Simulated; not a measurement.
## Single-point calculation, with input and output: Ta$_{4}$O

Ta$_{4}$O (P4/mmm, 10 atoms in the cell), computed with DFT PBE, scalar-relativistic, plane waves, PAW, no spin polarisation.

The structure derives from a Materials Project entry. It belongs to a series of runs on one base structure; here: the relaxed cell repeated 2 times.

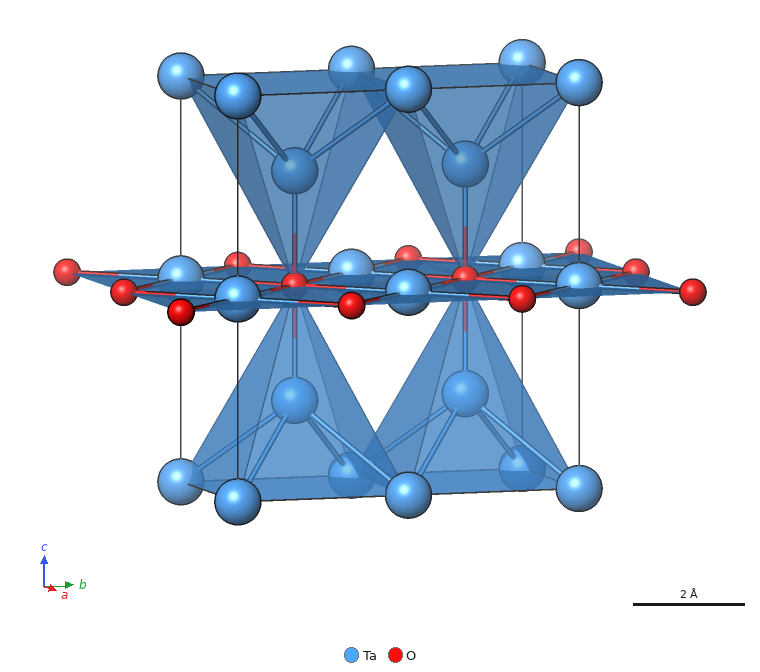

Fig. 1: The structure (polyhedral view of the cell of the calculation, seen slightly off an axis; polyhedra are completed across the faces of the cell). An atom can appear more than once, as a periodic image.

**The input**
```yaml
crystal:
  lattice:
    - [3.2547070449, 0.0, 0.0]
    - [0.0, 6.5094140898, 0.0]
    - [0.0, 0.0, 7.3953866773]
  atoms:
    - { symbol: Ta, position: [0.0, 0.5, 0.5] }
    - { symbol: Ta, position: [0.0, 0.0, 0.5] }
    - { symbol: Ta, position: [0.5, 0.25, 0.7829127273] }
    - { symbol: Ta, position: [0.5, 0.75, 0.7829127273] }
    - { symbol: Ta, position: [0.5, 0.25, 0.2170872727] }
    - { symbol: Ta, position: [0.5, 0.75, 0.2170872727] }
    - { symbol: Ta, position: [0.0, 0.5, 0.0] }
    - { symbol: Ta, position: [0.0, 0.0, 0.0] }
    - { symbol: O, position: [0.5, 0.25, 0.5] }
    - { symbol: O, position: [0.5, 0.75, 0.5] }
basis:
  ecutwfc: 420
kpoints:
  mp_grid: { grid: [14, 8, 8] }
hamiltonian:
  xc: pbe
scf:
  occupations: { method: gaussian, width: 0.15 }
output:
  forces: true
  stress: true
  eigenvalues: true
```

Command:
```bash
dft run input.yaml --threads 2 --pin off --max-ram 5120MiB --backend cpu --events-out ev --progress --plain --runs-dir out
```

**Log**
```
Engine: dft, x86_64-unknown-linux-gnu
Pseudopotentials: kind: paw
Pseudopotential: Ta, paw, valence charge 13, recommended cutoff 420 eV (normal), Ta.paw
Pseudopotential: O, paw, valence charge 6, recommended cutoff 420 eV (normal), O.paw
Functional definition: PBE
  parameter kappa = 0.804
  parameter beta = 0.06672455060314922
  exchange = pbe_x(kappa = kappa, mu = beta*pi^2/3)
  correlation = pbe_c(beta = beta)
Crystal: 10 atoms, lattice volume = 156.680 Å³
Basis set: ecut = 420 eV, 3095 PW (Γ), exchange–correlation on 48×90×100 points (8 copies of the dense FFT grid, shifted against one another)
Bands: 70, of which v1, the nominal top of the filled ones, is band 58 counted from 1 (57 counted from 0)
Symmetry: 16 space group operations
Space group: P4/mmm (ITA 123), of the structure as read, at distance tolerance 5.4e-5 Å
k-points: 200 of 896
Non-local potential: Ta, projectors of the file, l = 0: 3, l = 1: 2, l = 2: 2, l = 3: 1
Non-local potential: O, projectors of the file, l = 0: 2, l = 1: 2, l = 2: 1
PAW form: soft (Blöchl's): semilocal exchange-correlation on the pseudo side does not see the compensation charge
PAW one-centre angular grid: Ta, 590 points (default); XC on 64 Gauss nodes
PAW one-centre angular grid: O, 110 points (default); XC on 64 Gauss nodes
Initial density: superposition of atomic densities (neutral atoms: chi_scale 0, normalization atom), corrected by the library's trained network
Initial wavefunctions: pseudopotential atomic-orbital guess
Functional: x = pbe(κ = 0.804, μ = 0.2195149727645171), c = pbe(β = 0.06672455060314922)
SCF iter   1: F=—  HF=-80593.755199 eV  |F-HF|=—  |Δ(HF+E_count)|=         —  Δρ=9.87e-3  dr2=8.18e-1  ethr=1.77e-3  ⟨swp⟩=5.3  Hψ=53370  notcnv=0
preconditioner: auto → Kerker (q_TF=auto, 2.595 Å⁻¹)  [metal: Δε(μ)=0.005 eV  Ē_g=5.452 eV  σ=0.150 eV  W_gap=0.02  n_scr=48 (ndim 8)  ℏωp=20.6 eV  f_vac=0.000  D(μ)=4.20/eV (n_scr^D=30)]
SCF iter   2: F=—  HF=-80593.703535 eV  |F-HF|=—  |Δ(HF+E_count)|=   5.17e-2  Δρ=5.18e-3  dr2=2.99e-1  ethr=7.05e-4  ⟨swp⟩=1.0  Hψ=16205  notcnv=0  defer=8
SCF iter   3: F=—  HF=-80593.673287 eV  |F-HF|=—  |Δ(HF+E_count)|=   3.02e-2  Δρ=1.31e-3  dr2=6.19e-3  ethr=2.58e-4  ⟨swp⟩=1.9  Hψ=14663  notcnv=0  defer=8
SCF iter   4: F=—  HF=-80593.672239 eV  |F-HF|=—  |Δ(HF+E_count)|=   1.05e-3  Δρ=5.13e-4  dr2=3.43e-4  ethr=5.34e-6  ⟨swp⟩=2.0  Hψ=18506  notcnv=0  defer=9
SCF iter   5: F=—  HF=-80593.672155 eV  |F-HF|=—  |Δ(HF+E_count)|=   8.35e-5  Δρ=7.00e-5  dr2=1.03e-5  ethr=2.95e-7  ⟨swp⟩=2.0  Hψ=19585  notcnv=0  defer=18
SCF iter   6: F=—  HF=-80593.671833 eV  |F-HF|=—  |Δ(HF+E_count)|=   3.22e-4  Δρ=2.22e-5  dr2=6.45e-7  ethr=8.88e-9  ⟨swp⟩=2.3  Hψ=24827  notcnv=0  defer=31
SCF iter   7: F=-80593.671833 eV  HF=-80593.671833 eV  |F-HF|=9.28e-9  |Δ(HF+E_count)|=   1.77e-8  Δρ=4.48e-6  dr2=2.68e-8  ethr=8.62e-11  ⟨swp⟩=11.7  Hψ=56520  notcnv=0
SCF 1 converged in 7 iterations: F = -80593.671833 eV  dr2 = 2.68e-8
  greatest PAW one-centre occupation: 1.000 electrons in one spin orbital (limit 2), on the Ta atom at site 7 (counted from 0), in its partial waves of l = 0
SCF converged after 7 iterations
Free energy (F): -80593.671833 eV
Harris-Foulkes:  -80593.671833 eV  (|F-HF|=9.28e-9)
Internal energy: -80593.620586 eV  (E = F + TS)
E sigma→0 (E₀):  -80593.646209 eV
Entropy (-TS):   -0.051247 eV (-5.125 meV/atom)
Fermi energy:    18.856146 eV
--- Per-component energies (eV) ---
  E_band       = -820.767809
  E_kinetic    = 3282.218859
  E_local      = -5023.940740  (includes V_loc(G=0)·N_el)
  E_nonlocal   = 212.861217
  E_hartree    = 1752.634917
  E_xc         = -1895.498495
  E_vxc        = -1821.284883  (∫ρ·V_xc dr)
  E_paw        = -67489.645902  (= ΣΔE_a)
  E_vpaw       = -975.901532  (= ΣTr[D̂ρ^β])
  E_aug_tail   = 0.006252  (compensation charges beyond the density's cutoff)
  E_ewald      = -11432.256694
  E_smearing   = -0.051247  (= −TS)
  E_closure    = 0.000000  (closes the sum)
  Σ components = -80593.671833   (vs F -80593.671833, Δ=0.00e0)
--- Forces (eV/Å), atoms counted from 1 ---
  atom   1  Ta    -0.00000000    -0.00000000    -0.00000000
  atom   2  Ta    -0.00000000     0.00000000    -0.00000000
  atom   3  Ta     0.00000000    -0.00000000     0.00199555
  atom   4  Ta     0.00000000    -0.00000000     0.00199555
  atom   5  Ta     0.00000000    -0.00000000    -0.00199555
  atom   6  Ta     0.00000000    -0.00000000    -0.00199555
  atom   7  Ta    -0.00000000     0.00000000     0.00000000
  atom   8  Ta     0.00000000     0.00000000     0.00000000
  atom   9  O      0.00000000     0.00000000     0.00000000
  atom  10  O      0.00000000     0.00000000     0.00000000
  max |Σ_I F_I| component: 1.73e-18 eV/Å
--- Stress (GPa, compression-positive) ---
        0.144076       0.000000       0.000000
        0.000000       0.007233       0.000000
        0.000000       0.000000       0.113975
  P = ⅓ Tr σ = 0.0884 GPa (0.884 kbar)
--- Band table (eV; the first three rows and the last of 200) ---
  k-point 0: bands = ["-50.0845", "-50.0739", "-48.8971", "-48.8819", "-48.8784", "-48.8725", "-48.1252", "-48.1239", "-17.0317", "-16.6703", "-16.6701", "-16.6257", "-16.3200", "-16.2961", "-15.8427", "-15.7376", "-15.6780", "-15.6134", "-15.5254", "-15.5181", "-15.4025", "-15.4024", "-15.2654", "-15.2652", "-15.2584", "-15.2408", "-14.7067", "-14.5925", "-14.5580", "-14.5485", "-14.4252", "-14.4248", "-3.3537", "-2.6996", "8.9896", "10.3581", "10.4077", "10.5657", "11.4251", "11.9046", "11.9050", "14.4964", "14.6024", "14.6820", "14.6848", "14.7056", "15.6195", "16.1594", "16.2364", "17.2931", "17.3643", "17.7538", "17.9283", "18.1877", "18.3920", "18.3921", "18.6455", "19.0490", "19.3703", "19.7615", "19.7648", "19.8839", "19.8841", "20.1632", "20.1738", "20.4985", "20.5409", "20.5411", "20.5706", "20.8222"]
  k-point 1: bands = ["-50.0845", "-50.0739", "-48.8972", "-48.8818", "-48.8783", "-48.8726", "-48.1252", "-48.1239", "-17.0306", "-16.6703", "-16.6701", "-16.6257", "-16.3212", "-16.2942", "-15.8460", "-15.7349", "-15.6899", "-15.6125", "-15.5238", "-15.5077", "-15.4037", "-15.4035", "-15.2642", "-15.2640", "-15.2581", "-15.2410", "-14.7094", "-14.5921", "-14.5586", "-14.5485", "-14.4253", "-14.4249", "-3.3511", "-2.6978", "8.9917", "10.3331", "10.4091", "10.4409", "11.5873", "11.9054", "11.9058", "14.2540", "14.6361", "14.6661", "14.7135", "14.8642", "15.6259", "16.0723", "16.2078", "17.4066", "17.4771", "17.7268", "17.8864", "18.1268", "18.3819", "18.3820", "18.7156", "19.2689", "19.3957", "19.4706", "19.7624", "19.7941", "19.7942", "20.0770", "20.2547", "20.4196", "20.7028", "20.7029", "20.8477", "20.8864"]
  k-point 2: bands = ["-50.0845", "-50.0739", "-48.8974", "-48.8817", "-48.8783", "-48.8726", "-48.1252", "-48.1239", "-17.0280", "-16.6702", "-16.6700", "-16.6257", "-16.3242", "-16.2893", "-15.8539", "-15.7286", "-15.7144", "-15.6104", "-15.5200", "-15.4866", "-15.4064", "-15.4063", "-15.2614", "-15.2611", "-15.2575", "-15.2416", "-14.7161", "-14.5910", "-14.5599", "-14.5485", "-14.4256", "-14.4251", "-3.3448", "-2.6935", "8.9972", "10.2240", "10.2744", "10.4127", "11.9067", "11.9071", "11.9272", "13.8568", "14.6208", "14.7363", "14.7436", "15.0966", "15.6136", "15.7558", "16.3547", "17.5296", "17.6017", "17.7924", "17.8368", "18.0985", "18.3568", "18.3569", "18.8587", "19.0135", "19.4696", "19.6579", "19.6580", "19.7497", "19.7863", "19.9798", "20.2379", "20.4927", "20.7952", "21.0116", "21.0357", "21.0359"]
  k-point 199: bands = ["-50.0690", "-50.0690", "-48.8735", "-48.8735", "-48.8680", "-48.8680", "-48.1203", "-48.1203", "-16.9665", "-16.9665", "-16.7695", "-16.7695", "-16.2488", "-16.2488", "-15.7975", "-15.7975", "-15.6189", "-15.6189", "-15.5972", "-15.5972", "-15.5359", "-15.5359", "-15.4659", "-15.4659", "-15.3513", "-15.3513", "-14.6643", "-14.6643", "-14.5410", "-14.5410", "-14.5390", "-14.5390", "-2.9012", "-2.9012", "9.9193", "9.9193", "10.4433", "10.4433", "10.6879", "10.6879", "15.3302", "15.3302", "15.9915", "15.9915", "16.0036", "16.0036", "16.1468", "16.1468", "16.1492", "16.1492", "16.9454", "16.9454", "17.6587", "17.6587", "17.6877", "17.6877", "18.0240", "18.0240", "19.4970", "19.4970", "19.5648", "19.5648", "20.8098", "20.8098", "21.6699", "21.6699", "21.8140", "21.8140", "22.1696", "22.1696"]
```

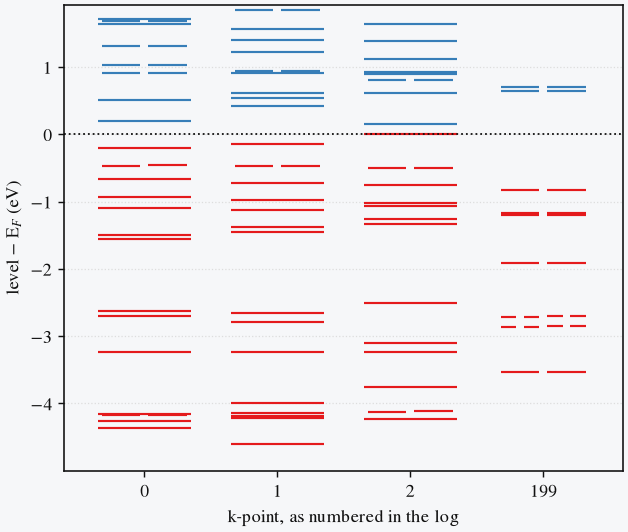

Fig. 2: Kohn–Sham levels near the Fermi level (dotted) at the few k-points that the log prints; levels within 0.02 eV of each other stand side by side. The system is metallic on the full mesh.

**Results in brief**

```json
{"quantity": "outcome", "value": "converged"}
{"quantity": "space group (tolerance 0.01 Å)", "value": "P4/mmm (123)"}
{"quantity": "electrons treated", "value": "116"}
{"quantity": "free energy", "value": "−80593.6718 eV"}
{"quantity": "Fermi energy", "value": "18.856 eV"}
{"quantity": "gap on the k-point mesh", "value": "none (metallic)"}
{"quantity": "pressure", "value": "0.09 GPa"}
{"quantity": "largest force (length of the vector)", "value": "0.002 eV/Å"}
{"quantity": "hardware", "value": "2 threads of Intel Xeon @ 2.50GHz (Skylake/Cascade Lake), 189 GiB of memory available, shared host"}
{"quantity": "wall time", "value": "2 min (CPU time 3.9 min)"}
{"quantity": "peak memory", "value": "1.5 GiB"}
```

**Remarks**

Spin–orbit coupling is left out, which matters for Ta.
